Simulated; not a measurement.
## Run report: Si, single-point calculation

The run: single-point calculation of Si (slab, 6 atoms in the cell). Method and program: DFT PBEsol, scalar-relativistic, plane waves, PAW, no spin polarisation.

The structure derives from an entry of the Crystallography Open Database. It belongs to a series of runs on one base structure; here: the substrate alone at its places in the stack. Figures and captions count atoms from 1; the log counts them from 0 in places.

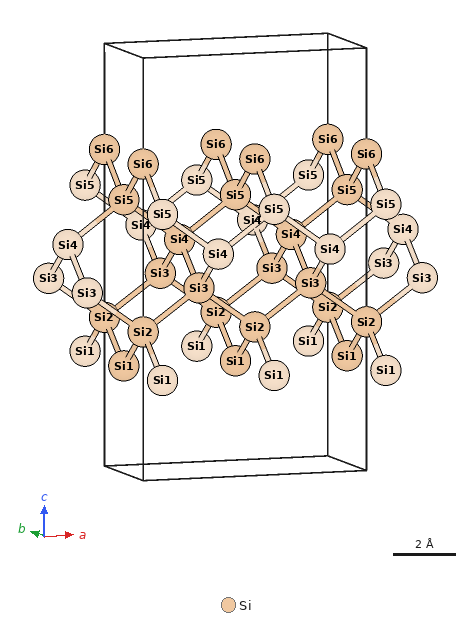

*The structure as given in the input (ball-and-stick view of the 2 × 1 repeat of the cell, with the vacuum cut short, seen slightly off an axis; neighbours outside the cell are drawn fainter; atoms are numbered from 1 in the order of the input). An atom can appear more than once, as a periodic image.*

Near neighbours in the periodic cell (some may lie outside the picture): Si has 2 Si at 2.35 to 2.38 Å; Si has 4 Si at 2.35 to 2.38 Å.

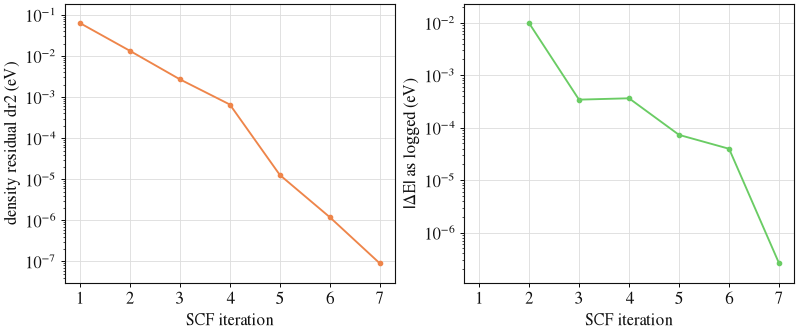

*Convergence of the self-consistent field: density residual dr2 and size of the energy change against the SCF iteration.*

The residual falls at every step.

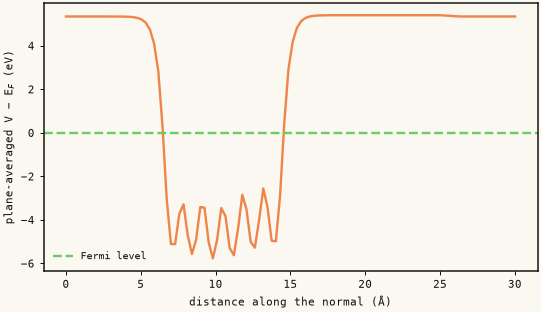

*Plane average of the electrostatic potential energy of an electron across the cell, from the Fermi level.*

The vacuum level lies 5.39 eV above the Fermi level on the upper side and 5.33 eV on the lower.

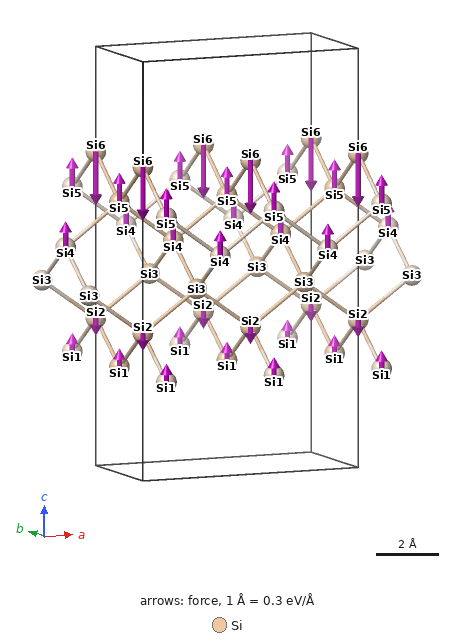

*Forces on the atoms as pink arrows (ball-and-stick view of the 2 × 1 repeat of the cell, with the vacuum cut short, seen slightly off an axis; neighbours outside the cell are drawn fainter; atoms are numbered from 1 in the order of the input); the smallest are left out.*

The largest act on Si6 (0.53 eV/Å); Si5 (0.29 eV/Å); Si4 (0.26 eV/Å); Si1 (0.18 eV/Å), among others. The geometry is not a stationary point of this energy.

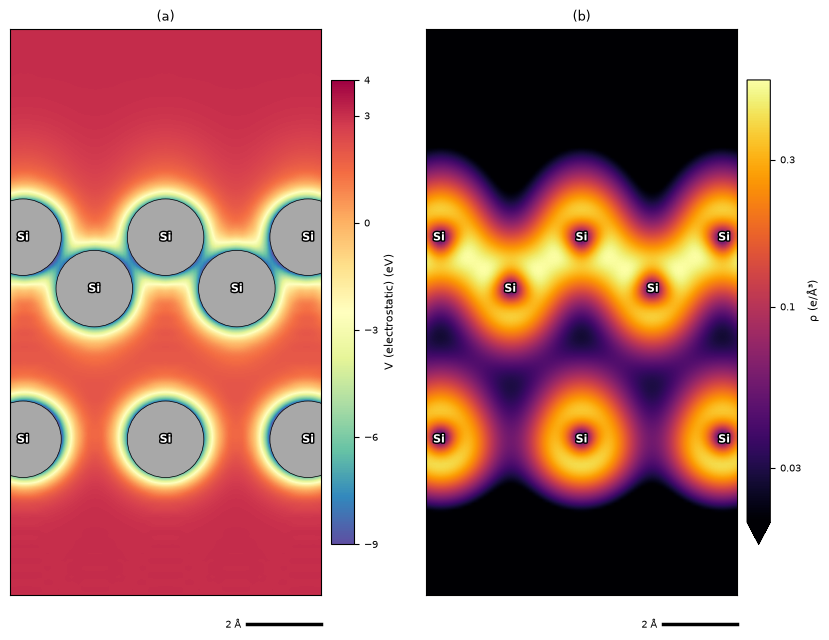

*(a) electrostatic potential energy of an electron; (b) valence electron density on the (010) plane of the calculation cell, a cut from vacuum to vacuum. Grey discs, where drawn, cover atomic cores.*

Atoms in the plane: Si. Si–Si (2.37 Å): ρ at the midpoint is about 0.53 e/Å³, a local maximum along the line. The density dies away to nearly zero in the vacuum. In a PAW calculation such maps are meaningful between the atoms, not at the nuclei.

These pictures come from the run below.

Input file
```yaml
crystal:
  lattice:
    - [3.8417168293, 0.0, 0.0]
    - [0.0, 3.8417168293, 0.0]
    - [0.0, 0.0, 30.2988978484]
  atoms:
    - { symbol: Si, position: [0.0, 0.5, 0.2339641446] }
    - { symbol: Si, position: [0.0, 0.0, 0.2785990113] }
    - { symbol: Si, position: [0.5, 0.0, 0.3235077755] }
    - { symbol: Si, position: [0.5, 0.5, 0.3679640451] }
    - { symbol: Si, position: [0.0, 0.5, 0.413684146] }
    - { symbol: Si, position: [0.0, 0.0, 0.4601890465] }
basis:
  ecutwfc: 420
kpoints:
  mp_grid: { grid: [9, 9, 1] }
hamiltonian:
  xc: pbesol
scf:
  occupations: { method: gaussian, width: 0.1 }
output:
  forces: true
  stress: true
  eigenvalues: true
  write_density: true
  write_potential: true
  elf: true
  volumetric_format: npy
efield:
  axis: 3
  dipole_correction: true
  ramp_width: 0.04
```

Launch command:
```bash
dft run input.yaml --threads 4 --pin off --max-ram 10240MiB --backend cpu --events-out ev --progress --plain --runs-dir out
```

Log
```
Engine: dft, x86_64-unknown-linux-gnu
Pseudopotentials: kind: paw
Pseudopotential: Si, paw, valence charge 4, recommended cutoff 420 eV (normal), Si.paw
Functional definition: PBEsol
  exchange = pbesol_x
  correlation = pbesol_c
Crystal: 6 atoms, lattice volume = 447.175 Å³
Basis set: ecut = 420 eV, 8781 PW (Γ), exchange–correlation on 54×54×432 points (8 copies of the dense FFT grid, shifted against one another)
Bands: 18, of which v1, the nominal top of the filled ones, is band 12 counted from 1 (11 counted from 0)
Symmetry: 4 space group operations
Space group: Pmm2 (ITA 25), of the structure as read, at distance tolerance 7.6e-5 Å
k-points: 25 of 81
Non-local potential: Si, projectors of the file, l = 0: 2, l = 1: 2, l = 2: 2
PAW form: soft (Blöchl's): semilocal exchange-correlation on the pseudo side does not see the compensation charge
PAW frozen core: Si, regenerated for the run's functional, and the local potential with it (the file was generated under x = pbe(κ = 0.804, μ = 0.2195149727645171), c = pbe(β = 0.06672455060314922))
PAW one-centre angular grid: Si, 110 points (default); XC on 64 Gauss nodes
Initial density: superposition of atomic densities (neutral atoms: chi_scale 0, normalization atom), corrected by the library's trained network
Initial wavefunctions: pseudopotential atomic-orbital guess
Functional: x = pbesol(κ = 0.804, μ = 0.12345679012345678), c = pbesol(β = 0.046)
SCF iter   1: F=—  HF=-3724.822817 eV  |F-HF|=—  |Δ(HF+E_count)|=         —  Δρ=2.26e-3  dr2=6.36e-2  ethr=1.77e-3  p=-0.003 e·Å  D=-1.35e-3 V/Å  ΔV_dip=0.04 eV  dr2_dipole=1.97e-3  V_vac-E_F(+/−)=5.44/5.40 eV  ⟨swp⟩=9.9  Hψ=3607  notcnv=0
efield: sawtooth ramp at fractional position 0.8271 (placed from the atoms, in the widest stretch of the axis that holds none; the zero of the levels goes with the place), width 0.0400; the density the first Hamiltonian is built on has a dipole p = -0.003 e·Å; the dipole correction subtracts the counter field D = -1.35e-3 V/Å, which shifts the + side's vacuum level by +0.04 eV against the − side's; the planar-averaged density in the ramp window peaks in size at 3.6e-7 e/Å³
preconditioner: auto → LDOS  [metal: Δε(μ)=0.004 eV  Ē_g=6.897 eV  σ=0.100 eV  W_gap=0.02  n_scr=28 (ndim 8)  ℏωp=8.6 eV  f_vac=0.629  D(μ)=4.65/eV (n_scr^D=12)  β→1.0]
SCF iter   2: F=—  HF=-3724.812870 eV  |F-HF|=—  |Δ(HF+E_count)|=   9.95e-3  Δρ=8.17e-4  dr2=1.34e-2  ethr=2.65e-4  p=-0.005 e·Å  D=-1.83e-3 V/Å  ΔV_dip=0.06 eV  dr2_dipole=4.40e-6  V_vac-E_F(+/−)=5.42/5.37 eV  ⟨swp⟩=2.0  Hψ=922  notcnv=0
SCF iter   3: F=—  HF=-3724.812527 eV  |F-HF|=—  |Δ(HF+E_count)|=   3.43e-4  Δρ=4.16e-4  dr2=2.71e-3  ethr=5.59e-5  p=-0.005 e·Å  D=-1.83e-3 V/Å  ΔV_dip=0.06 eV  dr2_dipole=2.10e-7  V_vac-E_F(+/−)=5.41/5.36 eV  ⟨swp⟩=2.3  Hψ=648  notcnv=0
SCF iter   4: F=—  HF=-3724.812163 eV  |F-HF|=—  |Δ(HF+E_count)|=   3.64e-4  Δρ=1.64e-4  dr2=6.59e-4  ethr=1.13e-5  p=-0.005 e·Å  D=-1.86e-3 V/Å  ΔV_dip=0.06 eV  dr2_dipole=1.59e-7  V_vac-E_F(+/−)=5.40/5.34 eV  ⟨swp⟩=2.9  Hψ=686  notcnv=0
SCF iter   5: F=—  HF=-3724.812090 eV  |F-HF|=—  |Δ(HF+E_count)|=   7.29e-5  Δρ=3.31e-5  dr2=1.27e-5  ethr=2.75e-6  p=-0.005 e·Å  D=-1.85e-3 V/Å  ΔV_dip=0.06 eV  dr2_dipole=6.30e-9  V_vac-E_F(+/−)=5.39/5.34 eV  ⟨swp⟩=2.4  Hψ=667  notcnv=0
SCF iter   6: F=—  HF=-3724.812050 eV  |F-HF|=—  |Δ(HF+E_count)|=   3.96e-5  Δρ=8.06e-6  dr2=1.19e-6  ethr=5.29e-8  p=-0.005 e·Å  D=-1.84e-3 V/Å  ΔV_dip=0.06 eV  dr2_dipole=8.37e-9  V_vac-E_F(+/−)=5.39/5.34 eV  ⟨swp⟩=2.3  Hψ=712  notcnv=0
SCF iter   7: F=-3724.812050 eV  HF=-3724.812050 eV  |F-HF|=2.53e-9  |Δ(HF+E_count)|=   2.57e-7  Δρ=2.71e-6  dr2=8.94e-8  ethr=4.17e-10  p=-0.005 e·Å  D=-1.84e-3 V/Å  ΔV_dip=0.06 eV  dr2_dipole=9.75e-9  V_vac-E_F(+/−)=5.39/5.34 eV  ⟨swp⟩=16.0  Hψ=4605  notcnv=0
SCF 1 converged in 7 iterations: F = -3724.812050 eV  dr2 = 8.94e-8
  greatest PAW one-centre occupation: 0.702 electrons in one spin orbital (limit 2), on the Si atom at site 5 (counted from 0), in its partial waves of l = 0
WARN: The output density's exchange-correlation potential varies sharply where the density is thin. Do not read a vacuum level from v_tot or v_xc, or from such a field of the output density. On a cell that repeats whose density bears no net charge and no dipole along the vacuum's axis use v_es (v_loc + v_h of the components); under efield.dipole_correction with no amplitude use v_es + v_field, which holds any external_charges[].barrier, or the levels of the report's work_function block, which leave it out; under a non-zero efield.amplitude the vacuum is tilted and has no level; on a cell that repeats and bears such a dipole with no correction it is tilted too, and efield.dipole_correction with no amplitude gives each side of its ramp a level where efield: is served; in a cell that repeats whose density bears a net charge (total_charge, or a fill off its count) it is curved and has none; of a slab under crystal.periodic whose density bears no net charge use v_es, which has a level on each side, short of where the two are joined; of another it falls or rises all the way out and has none; of a slab beside external_charges read slab_vacuum_level instead, which it has where they leave it neutral. The grid or the basis barely resolves most such structure, and the values can differ between equally converged runs; as a rule a tighter scf.convergence.dr2_threshold does not remove it. Where the density itself ripples (under the LDA too) a higher basis.ecutwfc lessens it. The files hold the spikes' plane waves up to the density's cutoff. Files: v_tot_of_output_density and the like, and their columns of v_z.tsv (output.write_potential); v_xc_of_output_density and the like, and their columns of v_comp_z.tsv (output.write_potential_components). Measured: with its Gaussian average of σ = 0.25 Å subtracted twice, the exchange-correlation potential is over 0.1 eV at 3 of the grid points where the equally averaged density (valence and model cores) is under 1e-3 e/Å³, and 0.119 eV at the most among them, at an averaged density of 8.2e-10 e/Å³. The input density's (outcome.potential() and, of a run that writes arrays, v_tot and v_xc) is over 0.1 eV, so measured, at 20 points of its own thin density, 0.109 eV at the most. See output.write_potential in the manual, Limitations
SCF converged after 7 iterations
Free energy (F): -3724.812050 eV
Harris-Foulkes:  -3724.812050 eV  (|F-HF|=2.53e-9)
Internal energy: -3724.788528 eV  (E = F + TS)
E sigma→0 (E₀):  -3724.800289 eV
Entropy (-TS):   -0.023523 eV (-3.920 meV/atom)
Fermi energy:    -2.317439 eV
Dipole field:    D = -0.001933 V/Å  (p = -0.004776 e·Å, saw-weighted, corrected)
Work function:   Φ+ = 5.3928 eV   Φ− = 5.3342 eV
Levels:          The Fermi level and band energies are counted from a zero that moves with the ramp; work functions are not
--- Per-component energies (eV) ---
  E_band       = -160.472308
  E_kinetic    = 231.382832
  E_local      = -9563.138584  (includes V_loc(G=0)·N_el)
  E_nonlocal   = 156.372479
  E_hartree    = 4650.648310
  E_xc         = -322.527969
  E_vxc        = -273.376902  (∫ρ·V_xc dr)
  E_paw        = -2991.792318  (= ΣΔE_a)
  E_vpaw       = -13.008056  (= ΣTr[D̂ρ^β])
  E_aug_tail   = 0.000039  (compensation charges beyond the density's cutoff)
  E_efield     = 0.000005  (sawtooth field / dipole correction)
  E_vefield    = -0.001057  (∫n·V_field dr)
  E_ewald      = 4114.077314
  E_core_change = 0.189364  (= ΣΔE_core)
  E_smearing   = -0.023523  (= −TS)
  E_closure    = 0.000000  (closes the sum)
  Σ components = -3724.812050   (vs F -3724.812050, Δ=0.00e0)
--- Forces (eV/Å), atoms counted from 1 ---
  atom   1  Si     0.00000000     0.00000000     0.18219033
  atom   2  Si     0.00000000     0.00000000    -0.17379440
  atom   3  Si     0.00000000     0.00000000    -0.02339682
  atom   4  Si     0.00000000     0.00000000     0.25737845
  atom   5  Si     0.00000000     0.00000000     0.29097980
  atom   6  Si     0.00000000     0.00000000    -0.53331248
  max |Σ_I F_I| component: 4.49e-5 eV/Å
--- Stress (GPa, compression-positive) ---
       -1.405850       0.000000       0.000000
        0.000000      -0.372253       0.000000
        0.000000       0.000000      -0.474689
  P = ⅓ Tr σ = -0.7509 GPa (-7.509 kbar)
--- Band table (eV; the first three rows and the last of 25) ---
  k-point 0: bands = ["-13.5984", "-12.3398", "-10.6025", "-8.3338", "-5.7476", "-4.5467", "-4.4969", "-3.4862", "-3.3120", "-3.1047", "-2.4764", "-1.8588", "-1.0364", "-1.0254", "-0.5516", "0.0620", "0.4362", "0.4880"]
  k-point 1: bands = ["-13.4933", "-12.2441", "-10.4897", "-8.4036", "-5.9712", "-5.1097", "-4.4171", "-3.9415", "-3.6575", "-3.2620", "-2.5732", "-1.9134", "-0.8375", "-0.4572", "-0.2629", "0.4512", "0.5361", "0.8393"]
  k-point 2: bands = ["-13.1833", "-11.9750", "-10.1559", "-8.7331", "-6.7838", "-5.7705", "-5.0092", "-4.1871", "-4.1299", "-3.1407", "-2.5024", "-2.4072", "-0.5239", "-0.1888", "0.3315", "0.4091", "1.0601", "1.6738"]
  k-point 24: bands = ["-10.4829", "-9.9706", "-9.6258", "-9.2316", "-8.6191", "-8.4506", "-5.6906", "-5.5908", "-5.1130", "-4.9583", "-3.0895", "-2.9676", "-2.7103", "-2.5194", "0.0242", "0.1034", "0.6393", "0.7230"]
```

Summary

| quantity | value |
| --- | --- |
| outcome | converged |
| electrons treated | 24 |
| free energy | −3724.8121 eV |
| work function, top face | 5.39 eV |
| work function, bottom face | 5.33 eV |
| Fermi energy | −2.317 eV |
| gap on the k-point mesh | none (metallic) |
| work function (upper face) | 5.39 eV |
| largest force (length of the vector) | 0.533 eV/Å |
| hardware | 4 threads of Intel Xeon (Granite Rapids), 32 GiB of memory available, shared host |
| wall time | 3.8 s (CPU time 14 s) |
| peak memory | 0.76 GiB |

Notes

The program warns: the exchange-correlation potential is rough where the density is thin.
